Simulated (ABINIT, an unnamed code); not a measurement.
**GaP (F-43m): third-order response**

Wanted: vibrational spectra of GaP (F-43m) from linear and non-linear response.

Program: ABINIT 10.8.3. Level of theory: DFT LDA, scalar-relativistic, plane waves, HGH norm-conserving pseudopotentials. Results are calculated unless marked as measured.

**Measured values to reproduce.**

“Temperature dependence of the optical phonon reflection band in GaP” (2021, arxiv:2105.06662) quotes from earlier work for GaP, zinc blende (literature value (Refs. 34, 36)): static dielectric constant (static dielectric constant (paper prints symbol eps_inf but compares …) 11.147 [Literature value printed with the symbol eps_inf, but compared with the static constant …]; Raman mode (TO at Gamma) 367.3 cm⁻¹ at 300 K; infrared mode (TO at Gamma) 366.3 ± 0.3 cm⁻¹ at 300 K.

## Step 1: Starting point

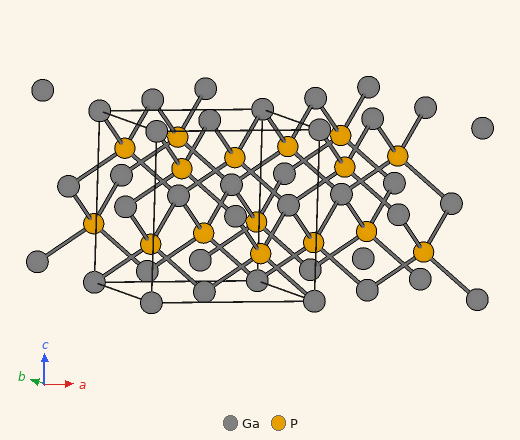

The starting structure, seen slightly off an axis (gallium grey, phosphorus orange). 2×2×1 cells are drawn. This picture shows the conventional cell, with its axes. Bonds to atoms that aren't drawn are left out. Some periodic images of atoms are drawn too.

## Step 2: Relaxation

The harmonic expansion starts where the forces on the atoms vanish, and stress shifts the frequencies, so cell and atoms are relaxed with tight thresholds.

The starting cell comes from a relaxation made beforehand in the unnamed code (LDA, PseudoDojo NC).

The input, relax.abi:

```
# relaxation
ionmov 2
optcell 2
ecutsm 0.5
dilatmx 1.08
ntime 40
tolmxf 2.0d-06
tolvrs 1.0d-14
prtwf 0
prtden 0
chksymtnons 0

# basis, mesh and filling
ecut 24.0
ixc 7
ngkpt 8 8 8
nshiftk 1
shiftk 0.0 0.0 0.0
istwfk *1
occopt 1
nband 4
nstep 100
diemac 9.0
prtebands 0
prtgsr 0

# cell and atoms
acell 7.199588386 7.199588386 7.199588386
rprim 
    0.0 0.7071067812 0.7071067812
    0.7071067812 0.0 0.7071067812
    0.7071067812 0.7071067812 0.0
ntypat 2
znucl 31 15
natom 2
typat 1 2
xred 
    0.0 0.0 0.0
    0.25 0.25 0.25
pp_dirpath "./pseudo"
pseudos "Ga.hgh, P.hgh"
```

Launch:

```bash
$ OMP_NUM_THREADS=1 mpirun -n 2 abinit relax.abi > relax.log
```

Numbers of over 12 decimals in the logs are rounded to 6 here.

relax.abo, the main output file:

```text
[banners, grids, parts of the stress and lines that vanish by symmetry left out]
- input  file    -> relax.abi
- output file    -> relax.abo
- root for input  files -> relaxi
[...]
Symmetries : space group F-4 3 m (#216); Bravais cF (face-center cubic)
[...]
mpw =        1893          nfft =       46656          nkpt =          29
[...]
== DATASET  1 ==================================================================
[...]
cutoff_energies: {ecut:  24.0, pawecutdg:  -1.0, }
[...]
Exchange-correlation functional for the present dataset will be:
  LDA: Perdew-Wang 92 LSD fit to Ceperley-Alder data - ixc=7
[...]
ETOT  1  -8.881154    -8.881E+00 2.049E-02 1.741E+02
 ETOT  2  -8.916125    -3.497E-02 2.377E-05 1.252E+01
 ETOT  3  -8.918641    -2.517E-03 3.968E-05 3.212E-01
 ETOT  4  -8.918680    -3.897E-05 3.670E-07 2.562E-03
 ETOT  5  -8.918680    -2.260E-07 4.459E-09 3.168E-05
[...]
At SCF step   10       vres2   =  4.12E-15 < tolvrs=  1.00E-14 =>converged.
[...]
sigma(1 1)=  1.09743905E-04  sigma(3 2)=  0.00000000E+00
  sigma(2 2)=  1.09743905E-04  sigma(3 1)=  0.00000000E+00
  sigma(3 3)=  1.09743905E-04  sigma(2 1)=  0.00000000E+00
[...]
convergence: {deltae: -1.705E-13, res2:  4.116E-15, residm:  6.763E-17, diffor: null, }
etotal    :  -8.91868034E+00
[...]
ETOT  1  -8.918901    -8.919E+00 1.102E-06 1.958E-01
[...]
At SCF step    8       vres2   =  8.00E-15 < tolvrs=  1.00E-14 =>converged.
[...]
sigma(1 1)=  8.29129610E-05  sigma(3 2)=  0.00000000E+00
  sigma(2 2)=  8.29129610E-05  sigma(3 1)=  0.00000000E+00
  sigma(3 3)=  8.29129610E-05  sigma(2 1)=  0.00000000E+00
[...]
convergence: {deltae: -2.061E-13, res2:  7.996E-15, residm:  2.090E-18, diffor: null, }
etotal    :  -8.91893085E+00
[...]
ETOT  1  -8.918984    -8.919E+00 4.771E-05 1.671E+00
[...]
At SCF step    9       vres2   =  5.61E-16 < tolvrs=  1.00E-14 =>converged.
[...]
sigma(1 1)= -5.08765372E-06  sigma(3 2)=  0.00000000E+00
  sigma(2 2)= -5.08765372E-06  sigma(3 1)=  0.00000000E+00
  sigma(3 3)= -5.08765372E-06  sigma(2 1)=  0.00000000E+00
[...]
convergence: {deltae: -1.226E-13, res2:  5.609E-16, residm:  2.067E-20, diffor: null, }
etotal    :  -8.91923633E+00
[...]
ETOT  1  -8.919237    -8.919E+00 9.515E-11 5.352E-03
[...]
At SCF step    8       vres2   =  1.52E-16 < tolvrs=  1.00E-14 =>converged.
[...]
sigma(1 1)=  1.85374396E-07  sigma(3 2)=  0.00000000E+00
  sigma(2 2)=  1.85374396E-07  sigma(3 1)=  0.00000000E+00
  sigma(3 3)=  1.85374396E-07  sigma(2 1)=  0.00000000E+00
[...]
convergence: {deltae:  7.461E-14, res2:  1.520E-16, residm:  4.206E-20, diffor: null, }
etotal    :  -8.91923737E+00
[...]
ETOT  1  -8.919237    -8.919E+00 4.046E-12 6.632E-06
[...]
ETOT  6  -8.919237     1.315E-13 1.817E-19 1.889E-14
 ETOT  7  -8.919237     1.936E-13 5.168E-21 6.762E-17
 At SCF step    7       vres2   =  6.76E-17 < tolvrs=  1.00E-14 =>converged.
[...]
sigma(1 1)=  3.49553751E-10  sigma(3 2)=  0.00000000E+00
  sigma(2 2)=  3.49553751E-10  sigma(3 1)=  0.00000000E+00
  sigma(3 3)=  3.49553751E-10  sigma(2 1)=  0.00000000E+00
[...]
convergence: {deltae:  1.936E-13, res2:  6.762E-17, residm:  5.168E-21, diffor: null, }
etotal    :  -8.91923737E+00
[...]
At Broyd/MD step   5, gradients are converged :
[...]
sigma(1 1)=  3.49553751E-10  sigma(3 2)=  0.00000000E+00
  sigma(2 2)=  3.49553751E-10  sigma(3 1)=  0.00000000E+00
  sigma(3 3)=  3.49553751E-10  sigma(2 1)=  0.00000000E+00
[...]
- sigma(1 1)=  1.02842264E-05  sigma(3 2)=  0.00000000E+00
- sigma(2 2)=  1.02842264E-05  sigma(3 1)=  0.00000000E+00
- sigma(3 3)=  1.02842264E-05  sigma(2 1)=  0.00000000E+00
[...]
fcart     -0.0000000000E+00 -0.0000000000E+00 -0.0000000000E+00
           strten      3.4955375134E-10  3.4955375129E-10  3.4955375140E-10
================================================================================

[key lines of the parts left out:]
pressure_GPa:  -1.0284E-05
Total energy (etotal) [Ha]= -8.91923736889520E+00
```

Elapsed: 12 s, on 2 MPI ranks of Intel Xeon 6975P-C (Granite Rapids), shared host; 23 s of CPU time.

Step by step:

```tsv
step	energy less that of the first step (eV)	largest force (eV/Å)	volume (Å³)
1	0.0000	0.0000	39.10
2	-0.0068	0.0000	38.72
3	-0.0151	0.0000	37.59
4	-0.0152	0.0000	37.65
5	-0.0152	0.0000	37.65
```

```tsv
conventional cell, symmetrised	before	after	change
a (Å)	5.388	5.320	-1.3 %
b (Å)	5.388	5.320	-1.3 %
c (Å)	5.388	5.320	-1.3 %
volume (Å³/atom)	19.55	18.83	-3.7 %
```

Final coordinates:

```cif
data_structure
_symmetry_space_group_name_H-M 'P 1'
_symmetry_Int_Tables_number 1
_cell_length_a 3.7621
_cell_length_b 3.7621
_cell_length_c 3.7621
_cell_angle_alpha 60.000
_cell_angle_beta 60.000
_cell_angle_gamma 60.000
_cell_volume 37.65
loop_
_atom_site_label
_atom_site_type_symbol
_atom_site_fract_x
_atom_site_fract_y
_atom_site_fract_z
_atom_site_occupancy
Ga1 Ga 0.00000 0.00000 0.00000 1
P2 P 0.25000 0.25000 0.25000 1
```

Read from the output:

- volume per atom: 18.83 Å³
- pressure: -1.03e-5 GPa

The volume changes by -3.7 % from the cell with which this run began.

## Step 3: Ground state

First-order wavefunctions inherit every error of the ground state, hence the very tight tolvrs. The mesh is shifted off Γ, since shifted meshes converge sums over the zone faster.

The input, gs.abi:

```
# ground state
tolvrs 1.0d-16
prtden 1
prtwf 1

# basis, mesh and filling
ecut 24.0
ixc 7
ngkpt 6 6 6
nshiftk 4
shiftk 
    0.5 0.5 0.5
    0.5 0.0 0.0
    0.0 0.5 0.0
    0.0 0.0 0.5
istwfk *1
occopt 1
nband 4
nstep 100
diemac 9.0
prtebands 0
prtgsr 0

# cell and atoms
acell 7.109317385 7.109317385 7.109317385
rprim 
    0.0 0.7071067812 0.7071067812
    0.7071067812 0.0 0.7071067812
    0.7071067812 0.7071067812 0.0
ntypat 2
znucl 31 15
natom 2
typat 1 2
xred 
    0.0 0.0 0.0
    0.25 0.25 0.25
pp_dirpath "./pseudo"
pseudos "Ga.hgh, P.hgh"
```

Launch:

```bash
$ OMP_NUM_THREADS=1 mpirun -n 2 abinit gs.abi > gs.log
```

gs.abo, the main output file:

```text
[banners, grids, parts of the stress and lines that vanish by symmetry left out]
- input  file    -> gs.abi
- output file    -> gs.abo
- root for input  files -> gsi
[...]
Symmetries : space group F-4 3 m (#216); Bravais cF (face-center cubic)
[...]
mpw =        1435          nfft =       32768          nkpt =          28
[...]
== DATASET  1 ==================================================================
[...]
cutoff_energies: {ecut:  24.0, pawecutdg:  -1.0, }
[...]
Exchange-correlation functional for the present dataset will be:
  LDA: Perdew-Wang 92 LSD fit to Ceperley-Alder data - ixc=7
[...]
ETOT  1  -8.885950    -8.886E+00 1.513E-02 1.259E+02
 ETOT  2  -8.916808    -3.086E-02 1.937E-06 8.945E+00
 ETOT  3  -8.919311    -2.503E-03 3.631E-05 1.974E-01
 ETOT  4  -8.919343    -3.197E-05 2.701E-07 1.579E-03
 ETOT  5  -8.919343    -1.511E-07 1.379E-09 9.428E-06
[...]
ETOT 10  -8.919343     1.776E-15 6.377E-19 2.030E-15
 ETOT 11  -8.919343     1.066E-14 7.929E-21 6.897E-19
 At SCF step   11       vres2   =  6.90E-19 < tolvrs=  1.00E-16 =>converged.
[...]
sigma(1 1)=  4.12319908E-06  sigma(3 2)=  0.00000000E+00
  sigma(2 2)=  4.12319908E-06  sigma(3 1)=  0.00000000E+00
  sigma(3 3)=  4.12319908E-06  sigma(2 1)=  0.00000000E+00
[...]
convergence: {deltae:  1.066E-14, res2:  6.897E-19, residm:  7.929E-21, diffor: null, }
etotal    :  -8.91934347E+00
[...]
sigma(1 1)=  4.12319908E-06  sigma(3 2)=  0.00000000E+00
  sigma(2 2)=  4.12319908E-06  sigma(3 1)=  0.00000000E+00
  sigma(3 3)=  4.12319908E-06  sigma(2 1)=  0.00000000E+00
[...]
- sigma(1 1)=  1.21308705E-01  sigma(3 2)=  0.00000000E+00
- sigma(2 2)=  1.21308705E-01  sigma(3 1)=  0.00000000E+00
- sigma(3 3)=  1.21308705E-01  sigma(2 1)=  0.00000000E+00
[...]
fcart     -0.0000000000E+00 -0.0000000000E+00 -0.0000000000E+00
           strten      4.1231990777E-06  4.1231990777E-06  4.1231990777E-06
================================================================================

[key lines of the parts left out:]
pressure_GPa:  -1.2131E-01
```

The job ended after 2.4 s (2 MPI ranks).

This step gave:

```yaml
pressure: -0.1213 GPa
```

The cell stands at -0.12 GPa: the relaxation ran with a smoothed cutoff and on another k mesh.

## Step 4: Empty bands

Empty bands on the ground state's density check that the gap assumed so far is there in this cell.

The input, gap.abi:

```
# empty bands on the ground state's density
iscf -2
getden_filepath "gso_DEN"
tolwfr 1.0d-12
nbdbuf 2
prtwf 0

# basis, mesh and filling
ecut 24.0
ixc 7
ngkpt 8 8 8
nshiftk 1
shiftk 0.0 0.0 0.0
istwfk *1
occopt 1
nband 8
nstep 100
diemac 9.0
prtebands 0
prtgsr 0

# cell and atoms
acell 7.109317385 7.109317385 7.109317385
rprim 
    0.0 0.7071067812 0.7071067812
    0.7071067812 0.0 0.7071067812
    0.7071067812 0.7071067812 0.0
ntypat 2
znucl 31 15
natom 2
typat 1 2
xred 
    0.0 0.0 0.0
    0.25 0.25 0.25
pp_dirpath "./pseudo"
pseudos "Ga.hgh, P.hgh"
```

Launch:

```bash
$ OMP_NUM_THREADS=1 mpirun -n 2 abinit gap.abi > gap.log
```

gap.abo, the main output file:

```text
[banners, grids, parts of the stress and lines that vanish by symmetry left out]
- input  file    -> gap.abi
- output file    -> gap.abo
- root for input  files -> gapi
[...]
Symmetries : space group F-4 3 m (#216); Bravais cF (face-center cubic)
[...]
mpw =        1458          nfft =       32768          nkpt =          29
[...]
== DATASET  1 ==================================================================
[...]
cutoff_energies: {ecut:  24.0, pawecutdg:  -1.0, }
[...]
Exchange-correlation functional for the present dataset will be:
  LDA: Perdew-Wang 92 LSD fit to Ceperley-Alder data - ixc=7
[...]
-outvars: echo values of variables after computation
            acell      7.1093173850E+00  7.1093173850E+00  7.1093173850E+00 Bohr
================================================================================
```

Run time: 2.1 s. Hardware: 2 MPI ranks; 3.8 s of CPU time.

Numbers from this step:

```
gap on the k-mesh : 1.454 eV
```

In this cell the gap on the mesh is 1.5 eV, indirect (smallest direct 2.4 eV), so fixed occupations hold.

## Step 5: Zone-centre response

The derivative of the wavefunctions by k comes first, since the response to a field is built on it; then the field and the displacements that symmetry doesn't supply are solved at q = 0. By the 2n+1 theorem the first-order wavefunctions also give third derivatives: Raman tensors and the non-linear susceptibility.

It reads the wavefunctions written in step 3.

The input, dfpt_gamma.abi:

```
ndtset 3

# common to the responses
getwfk_filepath "gso_WFK"
kptopt 2
nqpt 1
qpt 0.0 0.0 0.0
asr 0
chneut 0

# d/dk
rfelfd1 2
rfdir1 1 1 1
iscf1 -3
tolwfr1 1.0d-20

# displacements, field
rfphon2 1
rfatpol2 1 2
rfdir2 1 1 1
rfelfd2 3
getddk2 1
tolvrs2 1.0d-10
prepanl2 1
prtden2 1

# third order
optdriver3 5
getden_filepath3 "gso_DEN"
get1den3 2
get1wf3 2
getddk3 1
d3e_pert1_elfd3 1
d3e_pert1_phon3 1
d3e_pert1_atpol3 1 2
d3e_pert1_dir3 1 1 1
d3e_pert2_elfd3 1
d3e_pert2_dir3 1 1 1
d3e_pert3_elfd3 1
d3e_pert3_dir3 1 1 1
usepead3 1
tolvrs3 1.0d-10

# basis, mesh and filling
ecut 24.0
ixc 7
ngkpt 6 6 6
nshiftk 4
shiftk 
    0.5 0.5 0.5
    0.5 0.0 0.0
    0.0 0.5 0.0
    0.0 0.0 0.5
istwfk *1
occopt 1
nband 4
nstep 100
diemac 9.0
prtebands 0
prtgsr 0

# cell and atoms
acell 7.109317385 7.109317385 7.109317385
rprim 
    0.0 0.7071067812 0.7071067812
    0.7071067812 0.0 0.7071067812
    0.7071067812 0.7071067812 0.0
ntypat 2
znucl 31 15
natom 2
typat 1 2
xred 
    0.0 0.0 0.0
    0.25 0.25 0.25
pp_dirpath "./pseudo"
pseudos "Ga.hgh, P.hgh"
```

Launch:

```bash
$ OMP_NUM_THREADS=1 mpirun -n 2 abinit dfpt_gamma.abi > dfpt_gamma.log
```

dfpt_gamma.abo, the main output file:

```text
[banners, grids, parts of the stress and lines that vanish by symmetry left out]
- input  file    -> dfpt_gamma.abi
- output file    -> dfpt_gamma.abo
- root for input  files -> dfpt_gammai
[...]
DATASET    1 : space group F-4 3 m (#216); Bravais cF (face-center cubic)
[...]
nfft =       32768          nkpt =         432
[...]
DATASET    2 : space group F-4 3 m (#216); Bravais cF (face-center cubic)
[...]
nfft =       32768          nkpt =         432
[...]
DATASET    3 : space group F-4 3 m (#216); Bravais cF (face-center cubic)
[...]
mpw =        1435          nfft =       32768          nkpt =         432
[...]
== DATASET  1 ==================================================================
[...]
cutoff_energies: {ecut:  24.0, pawecutdg:  -1.0, }
[...]
Exchange-correlation functional for the present dataset will be:
  LDA: Perdew-Wang 92 LSD fit to Ceperley-Alder data - ixc=7
[...]
- 15.00000   5.00000     10605                znucl, zion, pspdat
[...]
Perturbation : derivative vs k along direction   1
[...]
-ETOT  1  -9.276599     -9.277E+00 2.990E-01 0.000E+00
 ETOT  2  -9.292411     -1.581E-02 2.559E-03 0.000E+00
 ETOT  3  -9.292465     -5.476E-05 2.011E-05 0.000E+00
 ETOT  4  -9.292466     -3.509E-07 2.763E-07 0.000E+00
 ETOT  5  -9.292466     -3.164E-09 3.237E-09 0.000E+00
[...]
At SCF step   12   max residual=  9.98E-21 < tolwfr=  1.00E-20 =>converged.
[...]
Perturbation : derivative vs k along direction   2
[...]
-ETOT  1  -9.276599     -9.277E+00 2.990E-01 0.000E+00
[...]
At SCF step   12   max residual=  9.98E-21 < tolwfr=  1.00E-20 =>converged.
[...]
Perturbation : derivative vs k along direction   3
[...]
-ETOT  1  -9.276599     -9.277E+00 2.990E-01 0.000E+00
[...]
At SCF step   12   max residual=  9.98E-21 < tolwfr=  1.00E-20 =>converged.
[...]
1        1       3.3661298941   -0.0000000000
     1        2       1.6830649470   -0.0000000000
     1        3       1.6830649471   -0.0000000000
     2        1       1.6830649470   -0.0000000000
     2        2       3.3661298941   -0.0000000000
     2        3       1.6830649471   -0.0000000000
     3        1       1.6830649471   -0.0000000000
     3        2       1.6830649471   -0.0000000000
     3        3       3.3661298941   -0.0000000000
[...]
== DATASET  2 ==================================================================
[...]
cutoff_energies: {ecut:  24.0, pawecutdg:  -1.0, }
[...]
Exchange-correlation functional for the present dataset will be:
  LDA: Perdew-Wang 92 LSD fit to Ceperley-Alder data - ixc=7
[...]
Perturbation : displacement of atom   1   along direction   1
[...]
-ETOT  1   7.013151     -3.430E+01 8.947E-02 4.472E+03
[...]
At SCF step    9       vres2   =  4.50E-13 < tolvrs=  1.00E-10 =>converged.
[...]
Perturbation : displacement of atom   2   along direction   1
[...]
-ETOT  1   38.132586358133     -1.283E+02 1.084E+00 6.881E+04
[...]
At SCF step    9       vres2   =  1.31E-11 < tolvrs=  1.00E-10 =>converged.
[...]
Perturbation : homogeneous electric field along direction   1
[...]
-ETOT  1  -201.94898088846     -2.019E+02 2.133E+01 1.971E+04
[...]
At SCF step    9       vres2   =  7.11E-11 < tolvrs=  1.00E-10 =>converged.
[...]
Perturbation : homogeneous electric field along direction   2
[...]
-ETOT  1  -201.94898088865     -2.019E+02 2.133E+01 1.971E+04
[...]
At SCF step    9       vres2   =  7.11E-11 < tolvrs=  1.00E-10 =>converged.
[...]
Perturbation : homogeneous electric field along direction   3
[...]
-ETOT  1  -201.94898088884     -2.019E+02 2.133E+01 1.971E+04
[...]
ETOT  8  -211.84751388104     -1.959E-10 1.370E-12 1.047E-08
 ETOT  9  -211.84751388104     -3.780E-12 3.448E-14 7.109E-11
 At SCF step    9       vres2   =  7.11E-11 < tolvrs=  1.00E-10 =>converged.
[...]
Dielectric tensor, in cartesian coordinates,
[...]
1    4   1    4         9.9427138395        -0.0000000000
   1    4   2    4        -0.0000000000        -0.0000000000
   1    4   3    4        -0.0000000000        -0.0000000000
   2    4   1    4        -0.0000000000        -0.0000000000
   2    4   2    4         9.9427138395        -0.0000000000
   2    4   3    4        -0.0000000000        -0.0000000000
   3    4   1    4        -0.0000000000        -0.0000000000
   3    4   2    4        -0.0000000000        -0.0000000000
   3    4   3    4         9.9427138395        -0.0000000000
  Effective charges, in cartesian coordinates,
[...]
1    1   1    4         2.0186390553         0.0000000000
   2    1   1    4        -0.0000000000         0.0000000000
   3    1   1    4         0.0000000000         0.0000000000
   1    2   1    4        -2.0262378319         0.0000000000
   2    2   1    4        -0.0000000000         0.0000000000
[...]
Effective charges, in cartesian coordinates,
[...]
2    4   1    2         0.0000000000         0.0000000000
   3    4   1    2         0.0000000000         0.0000000000
   1    4   2    2         0.0000000000         0.0000000000
   2    4   2    2        -2.0262378322         0.0000000000
   3    4   2    2         0.0000000000         0.0000000000
   1    4   3    2         0.0000000000         0.0000000000
   2    4   3    2         0.0000000000         0.0000000000
   3    4   3    2        -2.0262378322         0.0000000000
  Phonon wavevector (reduced coordinates) :  0.00000  0.00000  0.00000
 Phonon energies in Hartree :
[...]
Phonon frequencies in cm-1    :
-  7.921797E-01  7.921797E-01  7.921799E-01  3.693707E+02  3.693707E+02
-  3.693707E+02
  Phonon at Gamma, with non-analyticity in the
[...]
Phonon energies in Hartree :
[...]
Phonon frequencies in cm-1    :
-  7.921797E-01  7.921797E-01  8.310602E-01  3.693707E+02  3.693707E+02
-  4.019206E+02
  Phonon at Gamma, with non-analyticity in the
[...]
Phonon energies in Hartree :
[...]
Phonon frequencies in cm-1    :
-  7.921797E-01  7.921799E-01  8.310600E-01  3.693707E+02  3.693707E+02
-  4.019206E+02
  Phonon at Gamma, with non-analyticity in the
[...]
Phonon energies in Hartree :
[...]
Phonon frequencies in cm-1    :
-  7.921797E-01  7.921799E-01  8.310599E-01  3.693707E+02  3.693707E+02
-  4.019206E+02
[...]
== DATASET  3 ==================================================================
[...]
cutoff_energies: {ecut:  24.0, pawecutdg:  -1.0, }
[...]
Exchange-correlation functional for the present dataset will be:
  LDA: Perdew-Wang 92 LSD fit to Ceperley-Alder data - ixc=7
[...]
j1 : displacement of atom   1 along direction   1
[...]
j1 : displacement of atom   2 along direction   1
[...]
j2 : displacement of atom   1 along direction   1
[...]
j2 : displacement of atom   2 along direction   1
[...]
j2 : displacement of atom   1 along direction   1
[...]
j2 : displacement of atom   2 along direction   1
[...]
1          1        0.000000001       -0.000000000       -0.000000000
[...]
1          2       -0.000000001        0.000000001       -0.124358784
[...]
1          3        0.000000001       -0.124358784        0.000000001
[...]
2          1       -0.000000001        0.000000000        0.000000000
[...]
2          2        0.000000001       -0.000000001        0.124005563
[...]
2          3       -0.000000001        0.124005563       -0.000000001
[...]
strten2     0.0000000000E+00  0.0000000000E+00  0.0000000000E+00
           strten3     0.0000000000E+00  0.0000000000E+00  0.0000000000E+00
================================================================================
```

Wall time 2.7 min (2 MPI ranks); 5.5 min of CPU time.

Read from the output:

```yaml
miss_of_the_charge_sum_rule: 0.007599 e
largest_acoustic_frequency_at_the_zone_centre_before_the_sum_rule: 0.79 cm⁻¹
highest_optical_zone_centre_mode_no_lo_to_term: 369.4 cm⁻¹
lowest_optical_zone_centre_mode: 369.4 cm⁻¹
mean_high_frequency_dielectric_constant: 9.943
largest_born_charge_in_size_third_of_the_trace: 2.026 e
```

Born charge (rows field, columns displacement), before the sum rule (e), principal values of the symmetric part by kind of site:

```tsv
atom	atoms with these values	low	middle	high	mean
Ga1	1	2.02	2.02	2.02	2.02
P2	1	-2.03	-2.03	-2.03	-2.03
```

In full for P2:

```
-2.03  0.00  0.00
 0.00 -2.03  0.00
 0.00  0.00 -2.03
```

High-frequency dielectric tensor:

```
9.94 0.00 0.00
0.00 9.94 0.00
0.00 0.00 9.94
```

The acoustic modes at Γ come out as far as 0.8 cm⁻¹ from zero, where they should vanish, a small numerical error; the Born charges miss their sum rule by 0.0076 e, which is good.

(Continued in part 2 of 3.)

[Host names and launcher messages were left out of these logs when they were recorded.]

[Logs are printed without paths, hosts, clocks, repeated set-up lines and the standing remarks that a program may print on its own settings, such as how far it seeks lower states.]

[Hosts, paths, dates, database ids (printed as entryN), source tags and the programs' standing remarks are cut or masked in the printed files.]
